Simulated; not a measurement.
# Fe2B: parallel and opposed starts

Aim: find out whether Fe2B carries moments, and which collinear order costs least.

Main program and level: unnamed code; PBEsol; plane-wave spin-polarised DFT, collinear, default PAW files, self-consistent single point.

Experimental background.

“Structural transformation and magnetic properties of (Fe0.7Co0.3)2B alloys doped with 5d elements: A combined first-principles and experimental study” (2021, arxiv:2104.13724) quotes from earlier work for Fe2B, tetragonal CuAl2-type (quoted from earlier experiment): moment (total moment per 3d atom) about 1.9 μB [rounded literature value quoted in introduction; per 3d atom, temperature not stated].

This is a report of a sequence of runs, with most program output left out.

The database entry behind the starting cell differs from later determinations by our own check (0.1 to 0.3 % short, probably kX units), so it need not match the best structure at ambient conditions.

In doubt: warnings of the run leave room for a lower electronic state (step 4), so energies may not be the lowest and differences between runs may mislead.

**1. The structure**

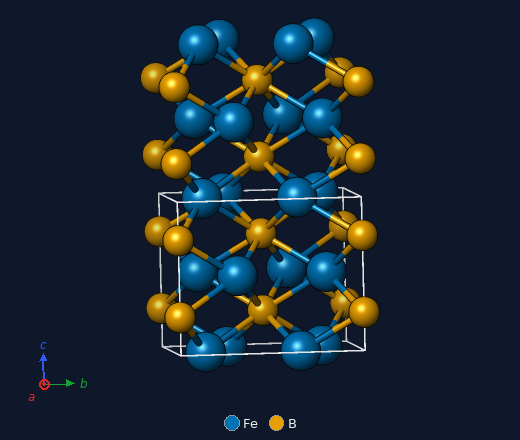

The cell as given, slightly off an axis (iron blue, boron orange). 1×1×2 cells are drawn. This picture shows the conventional cell, with its axes. Some periodic images of atoms are drawn too.

**2. Order 1, typed as ferro ++++**

The density is converged from the given moments; the state reached depends on that start.

All moments start parallel, the simplest order.

Input file input.yaml:

```yaml
crystal:
  lattice:
    - [-2.5495, 2.5495, 2.12]
    - [2.5495, -2.5495, 2.12]
    - [2.5495, 2.5495, -2.12]
  atoms:
    - { symbol: Fe, position: [0.167, 0.667, 0.834], spin: 2.8 }
    - { symbol: Fe, position: [0.333, 0.167, 0.5], spin: 2.8 }
    - { symbol: Fe, position: [0.833, 0.333, 0.166], spin: 2.8 }
    - { symbol: Fe, position: [0.667, 0.833, 0.5], spin: 2.8 }
    - { symbol: B, position: [0.75, 0.75, 0.0] }
    - { symbol: B, position: [0.25, 0.25, 0.0] }
magnetization:
  spin_polarized: true
kpoints:
  mp_grid: { grid: [12, 12, 12] }
hamiltonian:
  xc: pbesol
scf:
  occupations: { method: fermi_dirac, width: 0.1 }
  lower_state_search: "off"
checkpoint:
  write: ground.run
  compress: false
  write_wavefunctions: false
  write_every: 100000
output:
  write_density: true
  write_potential: true
  elf: true
  volumetric_format: npy
```

Run with:

```
dft run input.yaml --threads 4 --pin off --max-ram 15360MiB --backend cpu --events-out ev --progress --plain --runs-dir out
```

Wall time 18 s (4 threads of Arm Neoverse V2, shared host); peak memory 0.81 GiB; 69 s of CPU time.

Site moment by atom:

| atom | site moment (μB) |
| --- | --- |
| Fe1 | 1.87 |
| Fe2 | 1.87 |
| Fe3 | 1.87 |
| Fe4 | 1.87 |
| B5 | -0.11 |
| B6 | -0.11 |

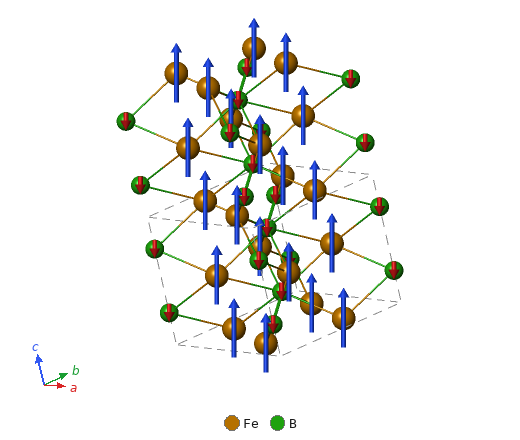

Site moment as arrows, the longest 1.87 μB. Up and down stand for the sign. Arrows give size and sign along the axis of quantisation, drawn up and down the page. Each arrow also spans its atom, so small moments look longer than they are. The two directions have two colours. 1×1×2 conventional cells are drawn. Some periodic images of atoms are drawn too.

The run ends ferromagnetic, with moments up to 1.87 μB.

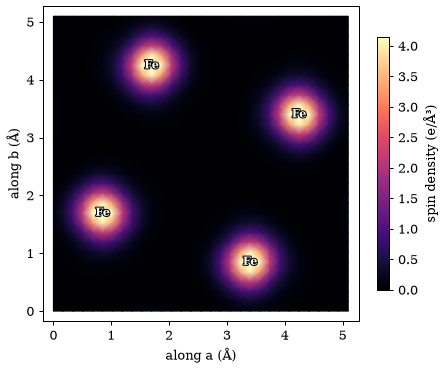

Spin density in the ab plane of the conventional cell at fractional z = 0.000, with atoms of Fe within 0.2 Å of it.

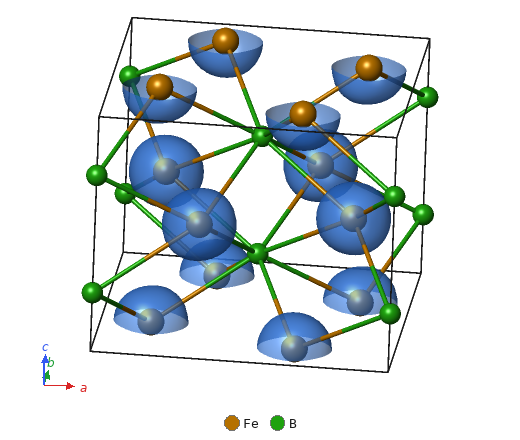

Surface of spin density = 0.49 e/Å³, which holds about 70 % of the integral of its size.

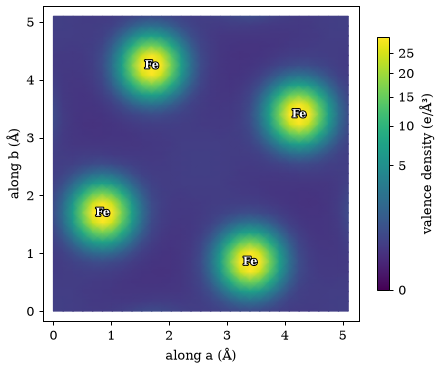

Valence density in the ab plane of the conventional cell at fractional z = 0.000, with atoms of Fe within 0.2 Å of it. It is the smooth field of the valence electrons, not physical close to the nuclei. The colour scale is stretched toward low values.

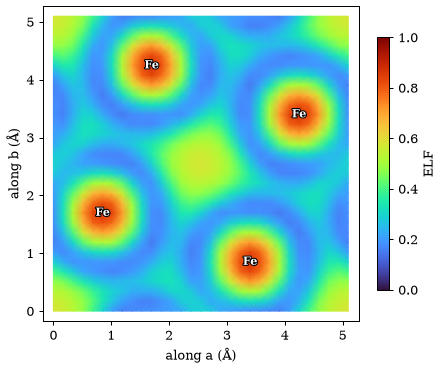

ELF in the ab plane of the conventional cell at fractional z = 0.000, with atoms of Fe within 0.2 Å of it. It is the smooth field of the valence electrons, not physical close to the nuclei.

**3. Start 2: antiferro +−+−**

Now an order with opposed moments, at the same cutoff and smearing.

input.yaml, the sections that differ from step 2:

```yaml
crystal:
  lattice:
    - [-2.5495, 2.5495, 2.12]
    - [2.5495, -2.5495, 2.12]
    - [2.5495, 2.5495, -2.12]
  atoms:
    - { symbol: Fe, position: [0.167, 0.667, 0.834], spin: 2.8 }
    - { symbol: Fe, position: [0.333, 0.167, 0.5], spin: -2.8 }
    - { symbol: Fe, position: [0.833, 0.333, 0.166], spin: 2.8 }
    - { symbol: Fe, position: [0.667, 0.833, 0.5], spin: -2.8 }
    - { symbol: B, position: [0.75, 0.75, 0.0] }
    - { symbol: B, position: [0.25, 0.25, 0.0] }
# magnetization, kpoints, hamiltonian, scf, checkpoint: as in step 2
# output: removed
```

It took 35 s on 4 threads; peak memory 1.2 GiB.

Site moment by atom:

| atom | site moment (μB) |
| --- | --- |
| Fe1 | 1.42 |
| Fe2 | -1.42 |
| Fe3 | 1.42 |
| Fe4 | -1.42 |
| B5 | 0.00 |
| B6 | 0.00 |

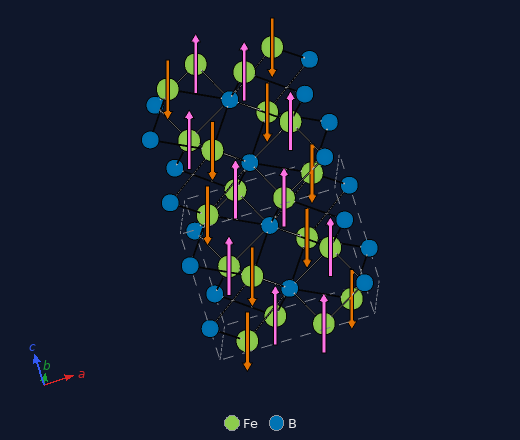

Site moment as arrows, the longest 1.42 μB. Up and down stand for the sign. Arrows give size and sign along the axis of quantisation, drawn up and down the page. The two directions have two colours. 1×1×2 conventional cells are drawn. Some periodic images of atoms are drawn too.

The run ends antiferromagnetic, with moments up to 1.42 μB, 97.4 meV an atom above the first run in free energy.

**4. Order 3, typed as antiferro ++−−**

A self-consistent run from these starting moments shows which magnetic state they lead to.

input.yaml, the sections that differ from step 3:

```yaml
crystal:
  lattice:
    - [-2.5495, 2.5495, 2.12]
    - [2.5495, -2.5495, 2.12]
    - [2.5495, 2.5495, -2.12]
  atoms:
    - { symbol: Fe, position: [0.167, 0.667, 0.834], spin: 2.8 }
    - { symbol: Fe, position: [0.333, 0.167, 0.5], spin: 2.8 }
    - { symbol: Fe, position: [0.833, 0.333, 0.166], spin: -2.8 }
    - { symbol: Fe, position: [0.667, 0.833, 0.5], spin: -2.8 }
    - { symbol: B, position: [0.75, 0.75, 0.0] }
    - { symbol: B, position: [0.25, 0.25, 0.0] }
# magnetization, kpoints, hamiltonian, scf, checkpoint: as in step 3
```

Elapsed: 81 s, on 4 threads; peak memory 1.2 GiB.

Site moment by atom:

| atom | site moment (μB) |
| --- | --- |
| Fe1 | 0.642 |
| Fe2 | 0.642 |
| Fe3 | -0.642 |
| Fe4 | -0.642 |
| B5 | 0.000 |
| B6 | 0.000 |

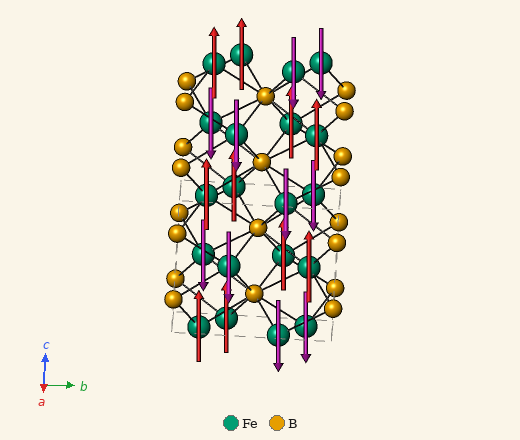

Site moment as arrows, the longest 0.642 μB. Up and down stand for the sign. Arrows give size and sign along the axis of quantisation, drawn up and down the page. The two directions have two colours. 1×1×2 conventional cells are drawn. Some periodic images of atoms are drawn too.

The run ends antiferromagnetic, with moments up to 0.642 μB, 120 meV an atom above the first run in free energy.

**5. Run 4 (antiferro q=(0,0,1/2) +−+−−+−+)**

Wavevectors q are in fractions of the reciprocal vectors of the first cell as typed.

This order needs a doubled cell of 12 atoms.

input.yaml, the sections that differ from step 4:

```yaml
crystal:
  lattice:
    - [-2.5495, 2.5495, 2.12]
    - [2.5495, -2.5495, 2.12]
    - [5.099, 5.099, -4.24]
  atoms:
    - { symbol: Fe, position: [0.167, 0.667, 0.417], spin: 2.8 }
    - { symbol: Fe, position: [0.167, 0.667, 0.917], spin: -2.8 }
    - { symbol: Fe, position: [0.333, 0.167, 0.25], spin: 2.8 }
    - { symbol: Fe, position: [0.333, 0.167, 0.75], spin: -2.8 }
    - { symbol: Fe, position: [0.833, 0.333, 0.083], spin: -2.8 }
    - { symbol: Fe, position: [0.833, 0.333, 0.583], spin: 2.8 }
    - { symbol: Fe, position: [0.667, 0.833, 0.25], spin: -2.8 }
    - { symbol: Fe, position: [0.667, 0.833, 0.75], spin: 2.8 }
    - { symbol: B, position: [0.75, 0.75, 0.0] }
    - { symbol: B, position: [0.75, 0.75, 0.5] }
    - { symbol: B, position: [0.25, 0.25, 0.0] }
    - { symbol: B, position: [0.25, 0.25, 0.5] }
kpoints:
  mp_grid: { grid: [12, 12, 6] }
# magnetization, hamiltonian, scf, checkpoint: as in step 4
```

Run time: 85 s. Hardware: 4 threads; peak memory 2.7 GiB.

The run ends antiferromagnetic, with moments up to 1.54 μB; some typed moments fell under 0.15 μB, 101 meV an atom above the first run in free energy.

**6. Run 5 (antiferro q=(0,1/2,0) +−+−+−−+)**

This order needs a doubled cell of 12 atoms.

This run holds the same structure in another cell (b 4.183 → 8.365 Å, c 8.365 → 4.183 Å).

input.yaml, the sections that differ from step 5:

```yaml
crystal:
  lattice:
    - [-2.5495, 2.5495, 2.12]
    - [5.099, -5.099, 4.24]
    - [2.5495, 2.5495, -2.12]
  atoms:
    - { symbol: Fe, position: [0.167, 0.3335, 0.834], spin: 2.8 }
    - { symbol: Fe, position: [0.167, 0.8335, 0.834], spin: -2.8 }
    - { symbol: Fe, position: [0.333, 0.0835, 0.5], spin: 2.8 }
    - { symbol: Fe, position: [0.333, 0.5835, 0.5], spin: -2.8 }
    - { symbol: Fe, position: [0.833, 0.1665, 0.166], spin: 2.8 }
    - { symbol: Fe, position: [0.833, 0.6665, 0.166], spin: -2.8 }
    - { symbol: Fe, position: [0.667, 0.4165, 0.5], spin: -2.8 }
    - { symbol: Fe, position: [0.667, 0.9165, 0.5], spin: 2.8 }
    - { symbol: B, position: [0.75, 0.375, 0.0] }
    - { symbol: B, position: [0.75, 0.875, 0.0] }
    - { symbol: B, position: [0.25, 0.125, 0.0] }
    - { symbol: B, position: [0.25, 0.625, 0.0] }
kpoints:
  mp_grid: { grid: [12, 6, 12] }
# magnetization, hamiltonian, scf, checkpoint: as in step 5
```

The job ended after 2.4 min (4 threads; peak memory 2.7 GiB; 9.4 min of CPU time).

The run ends antiferromagnetic, with moments up to 1.74 μB, 80.1 meV an atom above the first run in free energy.

**7. Run 6 (antiferro q=(1/2,1/2,1/2) +−+−+−−+)**

The cell is doubled to 12 atoms to hold this order.

This run holds the same structure in another cell (a 4.183 → 8.365 Å, b 8.365 → 4.240 Å, c 4.183 → 5.099 Å, α 104.9 → 90.0°, β 104.9 → 52.4°, γ 119.1 → 59.5°).

input.yaml, the sections that differ from step 6:

```yaml
crystal:
  lattice:
    - [-5.099, 5.099, 4.24]
    - [0.0, 0.0, 4.24]
    - [0.0, 5.099, 0.0]
  atoms:
    - { symbol: Fe, position: [0.333, 0.667, 0.834], spin: 2.8 }
    - { symbol: Fe, position: [0.833, 0.667, 0.834], spin: -2.8 }
    - { symbol: Fe, position: [0.833, 0.167, 0.5], spin: 2.8 }
    - { symbol: Fe, position: [0.333, 0.167, 0.5], spin: -2.8 }
    - { symbol: Fe, position: [0.167, 0.333, 0.166], spin: 2.8 }
    - { symbol: Fe, position: [0.667, 0.333, 0.166], spin: -2.8 }
    - { symbol: Fe, position: [0.667, 0.833, 0.5], spin: -2.8 }
    - { symbol: Fe, position: [0.167, 0.833, 0.5], spin: 2.8 }
    - { symbol: B, position: [0.0, 0.75, 0.0] }
    - { symbol: B, position: [0.5, 0.75, 0.0] }
    - { symbol: B, position: [0.0, 0.25, 0.0] }
    - { symbol: B, position: [0.5, 0.25, 0.0] }
kpoints:
  mp_grid: { grid: [6, 12, 12] }
# magnetization, hamiltonian, scf, checkpoint: as in step 6
```

The job ended after 1.9 min (4 threads; peak memory 1.9 GiB).

The run ends antiferromagnetic, with moments up to 1.59 μB, 90.8 meV an atom above the first run in free energy.

**8. The states side by side**

Lowest of the starts tried; no proof of the ground state; «order kept» is no where a typed moment turned over or fell under 0.15 μB. Ranking, by row:

| typed order | final state | order kept | energy over the lowest (meV an atom) | energy (meV a magnetic atom) | largest moment (μB) | net moment (μB a cell) | atoms |
| --- | --- | --- | --- | --- | --- | --- | --- |
| ferro ++++ | ferromagnetic | yes | 0 | 0 | 1.87 | 7.322 | 6 |
| antiferro q=(0,1/2,0) +-+-+--+ | antiferromagnetic | yes | 80.11 | 120.2 | 1.738 | 0 | 12 |
| antiferro q=(1/2,1/2,1/2) +-+-+--+ | antiferromagnetic | yes | 90.81 | 136.2 | 1.591 | 0 | 12 |
| antiferro +-+- | antiferromagnetic | yes | 97.39 | 146.1 | 1.423 | 0 | 6 |
| antiferro q=(0,0,1/2) +-+--+-+ | antiferromagnetic | no | 101.1 | 151.6 | 1.542 | 0 | 12 |
| antiferro ++-- | antiferromagnetic | yes | 120.3 | 180.4 | 0.642 | 0 | 6 |

**9. Results**

```yaml
lowest_state_found: ferromagnetic (typed ferro ++++)
largest_site_moment_in_that_state: 1.87 μB
net_moment_a_cell_in_that_state: 7.32 μB
next_state: antiferromagnetic, 120 meV a magnetic atom higher
```

**Reading.** Of the runs that finished, the ferromagnetic state from the start «ferro ++++» lies lowest, with moments up to 1.87 μB, 120 meV a magnetic atom below the next, an antiferromagnetic state. 1 of 6 starts lost or turned typed moments, so their energies belong to the state reached, not the one typed.

Caveats: Only free energies at a smearing of 0.1 eV are compared; with states at the Fermi level the differences shift at zero width. Only 6 distinct collinear end states were compared; further patterns, canted and longer-period orders are not in the ranking. Computed site moments are spin alone, inside a sphere; measured ones hold the orbital part as well. The cell is a database entry; whether it is the phase that this substance takes at low temperature was not checked, so the results belong to this structure alone. The program's own search for lower states was off in the run that this rests on.

Computed beside measured:

| quantity | measured | PBEsol |
| --- | --- | --- |
| moment (Fe) (μB) | 1.9 | 1.87 (-1.6 %) |

Measured values from arxiv:2104.13724 (2021).

**Verdict.** The moment is off by -1.6 %. No cell relaxation is part of this session.

[Logs and program files are shortened in this print: banners, set-up blocks, solver, clock and traceback lines can be left out without a mark of their own.]

[Logs are printed without paths, hosts, clocks, repeated set-up lines and the standing remarks that a program may print on its own settings, such as how far it seeks lower states.]

[Hosts, paths, dates, database ids (printed as entryN), source tags and the programs' standing remarks are cut or masked in the printed files.]

[Where a cell is said to come from a database of computed structures, the database is the Materials Project.]
